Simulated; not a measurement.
# Vibrations at H_i in Al2ZnS4 (Fd-3m)

Which modes are local to H_i in Al2ZnS4 (Fd-3m), and how do they shift with mass?

Main program and level: unnamed code; plane-wave PAW DFT, PBEsol; finite-displacement force constants among the atoms nearest to a defect, the others at rest; PAW set soft_1.

### 1. Starting point

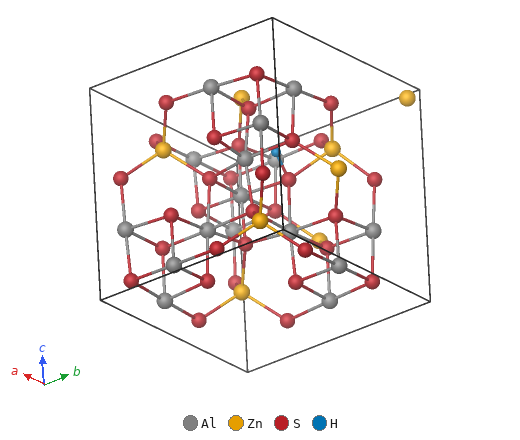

The starting structure, seen from a free direction (aluminium grey, zinc orange, sulfur red, hydrogen blue). Bonds to atoms that aren't drawn are left out.

The cell holds 57 atoms: 16 Al, 8 Zn, 32 S and 1 H. Cell: a = 9.974 Å, b = 9.974 Å, c = 9.974 Å, α = 90.0°, β = 90.0°, γ = 90.0°. It derives from Al2ZnS4 (space group Fd-3m). Nearest the centre at fractional (0.463, 0.537, 0.537): S26 at 1.55 Å, H57 at 1.95 Å, Al1 at 2.11 Å, Al6 at 2.12 Å, S51 at 2.25 Å, Al12 at 2.27 Å, S33 at 2.30 Å, S56 at 2.32 Å. The cell carries charge +1.

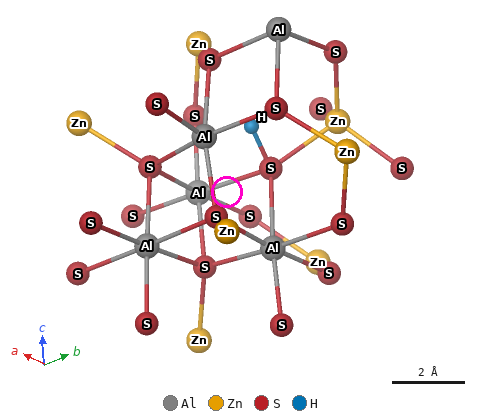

The atoms within 5 Å of the centre. A ring marks the centre wherever it is empty.

The cell's shortest repeat is 10.0 Å.

### 2. Vibrational modes, charge +1

Displacing only the atoms next to the defect is far cheaper than the whole cell and serves for modes that stay there; each atom costs up to six self-consistent solves.

The 5 atoms nearest to the defect's light atom are displaced in turn, the others stay at rest.

phon.qp1/input.yaml reads:

```yaml
crystal:
  lattice:
    - [9.97351626, 0.0, 0.0]
    - [0.0, 9.97351626, 0.0]
    - [0.0, 0.0, 9.97351626]
  atoms:
    - { symbol: Al, position: [0.37236544411, 0.36633031642, 0.62240451514] }
    - { symbol: Al, position: [0.37490109139, 0.87453945767, 0.12130167801] }
    - { symbol: Al, position: [0.87462338868, 0.37279427917, 0.12190261054] }
    - { symbol: Al, position: [0.87551845157, 0.87833900869, 0.62193969032] }
    - { symbol: Al, position: [0.37467657211, 0.12307495844, 0.87245674659] }
    - { symbol: Al, position: [0.37973690327, 0.62463846472, 0.36207535677] }
    - { symbol: Al, position: [0.87531077372, 0.12321975524, 0.3711602567] }
    - { symbol: Al, position: [0.87684449651, 0.62365966845, 0.87590679919] }
    - { symbol: Al, position: [0.12375279518, 0.12439922346, 0.62194740191] }
    - { symbol: Al, position: [0.12502873113, 0.62284435977, 0.12431205618] }
    - { symbol: Al, position: [0.6250915037, 0.12273961677, 0.12078911668] }
    - { symbol: Al, position: [0.66059779649, 0.62006648964, 0.61270469585] }
    - { symbol: Al, position: [0.12400406779, 0.37123202871, 0.87382306797] }
    - { symbol: Al, position: [0.12549489441, 0.87502397008, 0.37025235235] }
    - { symbol: Al, position: [0.62433656464, 0.37112502535, 0.37061935138] }
    - { symbol: Al, position: [0.62586170757, 0.87352337703, 0.87057694992] }
    - { symbol: Zn, position: [0.25028125895, 0.24913344168, 0.24731894918] }
    - { symbol: Zn, position: [0.23198453045, 0.76085420993, 0.75869827513] }
    - { symbol: Zn, position: [0.74807740968, 0.25042121642, 0.74744891097] }
    - { symbol: Zn, position: [0.7503278778, 0.75158967178, 0.24589173105] }
    - { symbol: Zn, position: [-0.00041187828, -0.00170925114, -0.00236653607] }
    - { symbol: Zn, position: [0.00604330522, 0.49239437228, 0.49096173977] }
    - { symbol: Zn, position: [0.50211664385, -0.0036143653, 0.4953894051] }
    - { symbol: Zn, position: [0.50203110308, 0.49551615021, -0.00558275745] }
    - { symbol: S, position: [0.3844043929, 0.1148195111, 0.11349724279] }
    - { symbol: S, position: [0.35572279324, 0.61314242582, 0.62052582207] }
    - { symbol: S, position: [0.8813842572, 0.11697613874, 0.61243754612] }
    - { symbol: S, position: [0.88274315083, 0.61422835211, 0.1154852624] }
    - { symbol: S, position: [0.36508289765, 0.36313657699, 0.86208091131] }
    - { symbol: S, position: [0.36687625293, 0.86282416518, 0.36244090642] }
    - { symbol: S, position: [0.86491026446, 0.36388831653, 0.36228033694] }
    - { symbol: S, position: [0.86556725672, 0.86367507141, 0.86250905513] }
    - { symbol: S, position: [0.38426273091, 0.38551900163, 0.38288771507] }
    - { symbol: S, position: [0.38381841037, 0.88294398087, 0.88068772609] }
    - { symbol: S, position: [0.88331424377, 0.38341413142, 0.8812968875] }
    - { symbol: S, position: [0.88488490109, 0.88265790383, 0.38130281145] }
    - { symbol: S, position: [0.36754090981, 0.12939451038, 0.6304314561] }
    - { symbol: S, position: [0.36831962635, 0.63236533938, 0.12646198675] }
    - { symbol: S, position: [0.86546486289, 0.13223720579, 0.13065891268] }
    - { symbol: S, position: [0.88612807334, 0.63396623426, 0.63188509243] }
    - { symbol: S, position: [0.13351392971, 0.36123876245, 0.63194427209] }
    - { symbol: S, position: [0.13448051917, 0.86356414551, 0.13113009512] }
    - { symbol: S, position: [0.63407569405, 0.36367537873, 0.13065129694] }
    - { symbol: S, position: [0.63498218297, 0.85800795704, 0.62903257894] }
    - { symbol: S, position: [0.13402429587, 0.13177153875, 0.86308474526] }
    - { symbol: S, position: [0.1395585418, 0.63286656638, 0.36439729402] }
    - { symbol: S, position: [0.63447606836, 0.13173686409, 0.36221477946] }
    - { symbol: S, position: [0.63338548484, 0.63140452941, 0.85566908325] }
    - { symbol: S, position: [0.11546516604, 0.38267043826, 0.11396362609] }
    - { symbol: S, position: [0.11364619223, 0.88761075959, 0.61151021885] }
    - { symbol: S, position: [0.61388291336, 0.38800966726, 0.61239731459] }
    - { symbol: S, position: [0.6151796731, 0.88197503147, 0.11077992411] }
    - { symbol: S, position: [0.11620740111, 0.11496095339, 0.38106611017] }
    - { symbol: S, position: [0.11404663642, 0.61316983498, 0.88661649964] }
    - { symbol: S, position: [0.61518090424, 0.11363808892, 0.87948085483] }
    - { symbol: S, position: [0.61734550651, 0.61451299602, 0.3818693201] }
    - { symbol: H, position: [0.46201744402, 0.63459632918, 0.70690906129] }
  host:
    repeats: [1, 1, 1]
    atoms:
      - { symbol: Al, position: [0.375, 0.375, 0.625] }
      - { symbol: Al, position: [0.375, 0.875, 0.125] }
      # ... 54 more atoms of the perfect host
total_charge: 1
basis:
  ecutwfc: 420
  xc_grid: 2
hamiltonian:
  xc: pbesol
  pseudopotentials: { kind: paw, paw: { folder: soft_1 }, xc_functional: pbe }
kpoints:
  mp_grid: { grid: [1, 1, 1] }
scf:
  occupations: { method: fermi_dirac, width: 0.01 }
  max_iter: 80
output: {}
checkpoint:
  read: "../qp1.relax_smeared.run"
  write: "../phon.qp1.run"
  compress: false
  write_wavefunctions: false
  write_every: 100000
phonons:
  supercell: [1, 1, 1]
  displaced_sites: [11, 17, 25, 47, 56]
```

Run with:

```bash
> dft run input.yaml --threads 4 --pin off --max-ram 7536MiB --backend cpu --events-out ev --progress --plain --runs-dir out
```

Numbers of over 12 decimals in the logs are rounded to 6 here.

The program printed:

```text
[... repeated set-up lines and file paths are left out, and long positions are rounded to six places ...]
Engine: dft, aarch64-unknown-linux-gnu
Pseudopotentials: kind: paw
Pseudopotential: Al, paw, valence charge 3, recommended cutoff 420 eV (normal), soft_1/Al.paw
Pseudopotential: Zn, paw, valence charge 12, recommended cutoff 420 eV (normal), soft_1/Zn.paw
Pseudopotential: S, paw, valence charge 6, recommended cutoff 420 eV (normal), soft_1/S.paw
Pseudopotential: H, paw, valence charge 1, recommended cutoff 420 eV (normal), soft_1/H.paw
Functional definition: PBEsol
  exchange = pbesol_x
  correlation = pbesol_c
Crystal: 57 atoms, lattice volume = 992.076 Å³
Basis set: ecut = 420 eV, 19381 PW (Γ), exchange–correlation on 144×144×144 points (8 copies of the dense FFT grid, shifted against one another)
Bands: 225, of which v1, the nominal top of the filled ones, is band 168 counted from 1 (167 counted from 0)
Symmetry: 1 space group operations
k-points: 1
Non-local potential: Al, projectors of the file, l = 0: 2, l = 1: 2, l = 2: 1
Non-local potential: Zn, projectors of the file, l = 0: 2, l = 1: 2, l = 2: 3, l = 3: 1
Non-local potential: S, projectors of the file, l = 0: 2, l = 1: 2, l = 2: 1
Non-local potential: H, projectors of the file, l = 0: 2, l = 1: 1
PAW form: soft (Blöchl's): semilocal exchange-correlation on the pseudo side does not see the compensation charge
PAW frozen core: Al, regenerated for the run's functional, and the local potential with it (the file was generated under x = pbe(κ = 0.804, μ = 0.219515), c = pbe(β = 0.066725))
PAW frozen core: Zn, regenerated for the run's functional, and the local potential with it (the file was generated under x = pbe(κ = 0.804, μ = 0.219515), c = pbe(β = 0.066725))
PAW frozen core: S, regenerated for the run's functional, and the local potential with it (the file was generated under x = pbe(κ = 0.804, μ = 0.219515), c = pbe(β = 0.066725))
PAW one-centre angular grid: Al, 110 points (default); XC on 64 Gauss nodes
PAW one-centre angular grid: Zn, 590 points (default); XC on 64 Gauss nodes
PAW one-centre angular grid: S, 110 points (default); XC on 64 Gauss nodes
PAW one-centre angular grid: H, 110 points (default); XC on 64 Gauss nodes
Initial density: read from a saved state, or passed on in memory by an earlier SCF of this step, an earlier step, the calling program or the single point that the run made first
Initial wavefunctions: those read from a saved state, or passed on in memory by an earlier step or the calling program
Functional: x = pbesol(κ = 0.804, μ = 0.123457), c = pbesol(β = 0.046)
iter 1 solved again at ethr=1.60e-11 eV; its pass at ethr=3.10e-3 eV (dr2=5.36e-8 eV) is discarded
SCF iter   1: F=—  HF=-63036.623048 eV  |F-HF|=—  |Δ(HF+E_count)|=         —  Δρ=2.38e-6  dr2=5.38e-8  ethr=1.60e-11  ⟨swp⟩=3.0  Hψ=633  notcnv=0
preconditioner: auto → Resta (q_TF=auto, 2.278 Å⁻¹)  ε∞=5.2  [insulator: Δε(μ)=2.296 eV  Ē_g=10.604 eV  σ=0.010 eV  W_gap=1.00  n_scr=202 (ndim 8)  ℏωp=21.6 eV  f_vac=0.000  D(μ)=0.00/eV (n_scr^D=0)  ε∞_Penn≈5.2]
SCF iter   2: F=—  HF=-63036.623048 eV  |F-HF|=—  |Δ(HF+E_count)|=   2.16e-9  Δρ=1.25e-6  dr2=1.90e-8  ethr=1.60e-11  ⟨swp⟩=2.0  Hψ=342  notcnv=0
SCF iter   3: F=—  HF=-63036.623048 eV  |F-HF|=—  |Δ(HF+E_count)|=   1.53e-9  Δρ=7.39e-7  dr2=8.22e-9  ethr=5.67e-12  ⟨swp⟩=2.0  Hψ=290  notcnv=0
SCF iter   4: F=—  HF=-63036.623048 eV  |F-HF|=—  |Δ(HF+E_count)|=   3.12e-9  Δρ=1.40e-7  dr2=2.95e-10  ethr=2.45e-12  ⟨swp⟩=2.0  Hψ=393  notcnv=0
SCF iter   5: F=—  HF=-63036.623048 eV  |F-HF|=—  |Δ(HF+E_count)|=  1.24e-10  Δρ=1.05e-7  dr2=6.69e-11  ethr=1.00e-12  ⟨swp⟩=5.0  Hψ=869  notcnv=0
SCF iter   6: F=-63036.623048 eV  HF=-63036.623048 eV  |F-HF|=7.28e-12  |Δ(HF+E_count)|=  7.28e-12  Δρ=2.82e-8  dr2=7.49e-12  ethr=1.00e-12  ⟨swp⟩=4.0  Hψ=700  notcnv=0
SCF 1 converged in 6 iterations: F = -63036.623048 eV  dr2 = 7.49e-12
[...]
SCF 6 converged in 9 iterations: F = -63036.623034 eV  dr2 = 2.48e-12
[...]
SCF 7 converged in 10 iterations: F = -63036.623016 eV  dr2 = 1.45e-13
[...]
SCF 8 converged in 9 iterations: F = -63036.622986 eV  dr2 = 6.04e-12
[...]
SCF 9 converged in 10 iterations: F = -63036.623006 eV  dr2 = 1.19e-13
[...]
SCF 10 converged in 9 iterations: F = -63036.623014 eV  dr2 = 3.65e-12
[...]
SCF 11 converged in 10 iterations: F = -63036.623034 eV  dr2 = 8.54e-14
[...]
SCF 12 converged in 9 iterations: F = -63036.622993 eV  dr2 = 4.18e-12
[...]
SCF 13 converged in 10 iterations: F = -63036.623019 eV  dr2 = 1.22e-13
[...]
SCF 14 converged in 9 iterations: F = -63036.623020 eV  dr2 = 4.26e-12
[...]
SCF 27 converged in 10 iterations: F = -63036.623006 eV  dr2 = 5.89e-13
[...]
SCF 28 converged in 9 iterations: F = -63036.623018 eV  dr2 = 3.77e-12
[...]
SCF 29 converged in 10 iterations: F = -63036.623016 eV  dr2 = 5.89e-13
[...]
SCF 30 converged in 9 iterations: F = -63036.623019 eV  dr2 = 3.92e-12
[...]
SCF 31 converged in 10 iterations: F = -63036.623018 eV  dr2 = 6.55e-13
SCF converged after 6 iterations
Free energy (F): -63036.623048 eV
Harris-Foulkes:  -63036.623048 eV  (|F-HF|=7.28e-12)
Internal energy: -63036.623048 eV  (E = F + TS)
E sigma→0 (E₀):  -63036.623048 eV
Fermi energy:    7.403784 eV
--- Per-component energies (eV) ---
  E_band       = 307.459925
  E_kinetic    = 5010.138535
  E_local      = -22184.076354  (includes V_loc(G=0)·N_el)
  E_nonlocal   = 7815.386271
  E_hartree    = 8477.020683
  E_xc         = -4072.862802
  E_vxc        = -3571.617955  (∫ρ·V_xc dr)
  E_paw        = -41135.443118  (= ΣΔE_a)
  E_vpaw       = -3716.409219  (= ΣTr[D̂ρ^β])
  E_aug_tail   = -0.002839  (compensation charges beyond the density's cutoff)
  E_ewald      = -16955.450876
  E_core_change = 8.667452  (= ΣΔE_core)
  E_smearing   = -0.000000  (= −TS)
  E_closure    = 0.000000  (closes the sum)
  E_deformation_potential = 13.411803  (in the stress; not in F)
  Σ components = -63036.623048   (vs F -63036.623048, Δ=0.00e0)
--- Forces (eV/Å), atoms counted from 1 ---
  atom   1  Al    -0.00137279    -0.00045002    -0.00192212
  atom   2  Al     0.00151713    -0.00234566    -0.00039753
  [... 3 atoms left out ...]
  atom   6  Al    -0.00256622     0.00026687     0.00965607
  [... 5 atoms left out ...]
  atom  12  Al     0.00262336     0.00035406     0.00024388
  [... 2 atoms left out ...]
  atom  15  Al    -0.00049292     0.00134800    -0.00129087
  [... 10 atoms left out ...]
  atom  26  S     -0.00382375    -0.00415775    -0.00524259
  [... 6 atoms left out ...]
  atom  33  S     -0.00023851    -0.00154893    -0.00111969
  [... 14 atoms left out ...]
  atom  48  S      0.00123026     0.00188318    -0.00223204
  [... 2 atoms left out ...]
  atom  51  S      0.00052749    -0.00167347    -0.00074442
  [... 4 atoms left out ...]
  atom  56  S      0.00215147     0.00019624    -0.00191409
  atom  57  H      0.00362960     0.00123719    -0.00065431
  max |Σ_I F_I| component: 1.57e-6 eV/Å
--- Band table (eV) ---
  k-point 0: bands = ["-7.7599", "-7.1937", "-6.9120", "-6.8510", [... 217 left out ...] "13.5810", "13.5834", "13.6112", "13.6316"]
--- Phonons: 30 displaced members + reference (amplitude 0.0025 Å, Σ member SCF iterations 284) ---
  symmetry images taken by strict's conditions (phonons.symmetry_images: auto; settled by no image being taken that strict refuses)
  force constants formed among 5 of 57 sites (Al 11, Zn 17, S 25, S 47, H 56); the other 52 at rest. The modes move the named sites alone.
  the frequencies, the zero-point energy and the sums are of the block with the acoustic sum rule laid on its rows. Row sums over every site: 1.7e-4 eV/Å² at the most
  transpose residual: 6.5e-5 eV/Å²
  largest component of a force at the reference: 5.2e-3 eV/Å on a named site, 9.7e-3 eV/Å on a site at rest
  frequencies among the named sites at Γ of the cell (cm⁻¹): 121.01 148.39 180.81 193.74 211.90 222.60 240.56 283.08 286.21 300.12 339.21 356.26 496.28 778.68 2246.68
  unstable modes among the named sites: 0
  frequencies as built, with no sum rule (cm⁻¹): 121.01 148.39 180.81 193.74 211.90 222.60 240.56 283.08 286.21 300.13 339.21 356.26 496.28 778.68 2246.68
  zero-point energy: 0.397092 eV/cell   skipped modes (ω ≤ 0): 0
  not written: the harmonic force-constant file, the file of eigenvectors (these modes' are written with the force constants), the density of states and the dispersion, which are of every site
```

It took 2.8 min on 4 threads of Arm Neoverse V2, shared host; peak memory 1.1 GiB; 11 min of CPU time.

Frequencies (cm⁻¹): 121, 148, 181, 194, 212, 223, 241, 283, 286, 300, 339, 356, 496, 779, 2247.

The highest modes, neighbours within 0.3 cm⁻¹ together, with the atoms that hold the largest share of the mass-weighted motion:

| mode (cm⁻¹) | modes | mostly on | share |
| --- | --- | --- | --- |
| 2247 | 1 | H57 | 0.97 |
| 779 | 1 | H57 | 0.97 |
| 496 | 1 | H57 | 0.93 |
| 356 | 1 | Al12 | 0.95 |
| 339 | 1 | S48 | 0.69 |
| 300 | 1 | Al12 | 0.79 |
| 286 | 1 | Al12 | 0.51 |
| 283 | 1 | S26 | 0.69 |
| 241 | 1 | S48 | 0.87 |
| 223 | 1 | S48 | 0.83 |
| 212 | 1 | S26 | 0.94 |
| 194 | 1 | Zn18 | 0.99 |

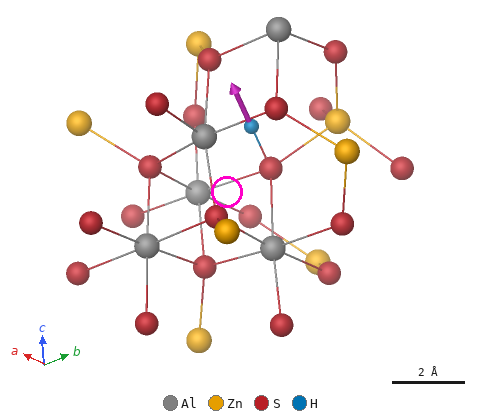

Displacements in the mode at 2247 cm⁻¹; arrows are exaggerated. A ring marks the centre wherever it is empty.

The same force constants with one atom's mass changed (harmonic; one of equivalent atoms and modes; a selection: the three modes with most weight on each atom were tried, and rows pass where the shift fits the atom's share). 0.113 u is the muon, whose zero-point motion makes the harmonic value poor.

| atom | mass (u) | new mass (u) | mode (cm⁻¹) | with the new mass (cm⁻¹) | old over new |
| --- | --- | --- | --- | --- | --- |
| H57 | 1.008 | 0.113 | 2247 | 6603 | 0.340 |
| H57 | 1.008 | 0.113 | 779 | 2297 | 0.339 |
| H57 | 1.008 | 0.113 | 496 | 1438 | 0.345 |
| H57 | 1.008 | 2.014 | 2247 | 1615 | 1.391 |
| H57 | 1.008 | 2.014 | 779 | 559 | 1.393 |
| H57 | 1.008 | 2.014 | 496 | 367 | 1.351 |
| H57 | 1.008 | 3.016 | 2247 | 1340 | 1.677 |
| H57 | 1.008 | 3.016 | 779 | 466 | 1.670 |
| H57 | 1.008 | 3.016 | 496 | 320 | 1.549 |
| S48 | 32.060 | 33.968 | 339 | 333 | 1.019 |
| S26 | 32.060 | 33.968 | 283 | 277 | 1.023 |
| S48 | 32.060 | 33.968 | 241 | 234 | 1.026 |
| S48 | 32.060 | 33.968 | 223 | 217 | 1.024 |
| S26 | 32.060 | 33.968 | 212 | 206 | 1.028 |
| S26 | 32.060 | 33.968 | 148 | 145 | 1.021 |

### 3. What came out

```
atoms displaced      : 5
highest modes        : 2247, 779, 496, 356 cm⁻¹
highest mode lies on : H57, share 0.97
```

**Reading.** The highest mode among the displaced atoms lies at 2247 cm⁻¹, with a share of 0.97 on H57. More than 3 % above the host's highest zone-centre mode (472 cm⁻¹, from a linear-response run of the host's unit cell, which may be at another functional or a lower cutoff, so it is good to some per cent) lie 2247 cm⁻¹ (H57), 779 cm⁻¹ (H57), 496 cm⁻¹ (H57). A mode above the host's spectrum can't spread into the crystal, and holding atoms can only lower the highest mode, so that one is local unless the host has higher modes off the zone centre. In the relaxed cell the nearest neighbours of H57 are S26 at 1.38 Å, Al12 at 2.20 Å and S48 at 2.26 Å. Deuterium moves the 2247 cm⁻¹ mode to 1615 cm⁻¹, a ratio of 1.391 against √2 = 1.414 for a hydrogen on a fixed wall. These values are harmonic: anharmonicity lowers a free stretch of hydrogen by some per cent, and for hydrogen in a short hydrogen bond or a bridge it is much larger. Limits: harmonic modes at zero temperature, the far atoms held, one cell of 57 atoms sampled at the zone centre, and PBEsol's own bond lengths, which move frequencies by a few per cent.

[Logs are printed without paths, hosts, clocks, repeated set-up lines and the standing remarks that a program may print on its own settings, such as how far it seeks lower states.]

[Hosts, paths, dates, database ids (printed as entryN), source tags and the programs' standing remarks are cut or masked in the printed files.]

[For some hosts the program warned that the k-mesh of the response run may be too coarse for force constants and the static dielectric constant; such warnings are not shown here.]
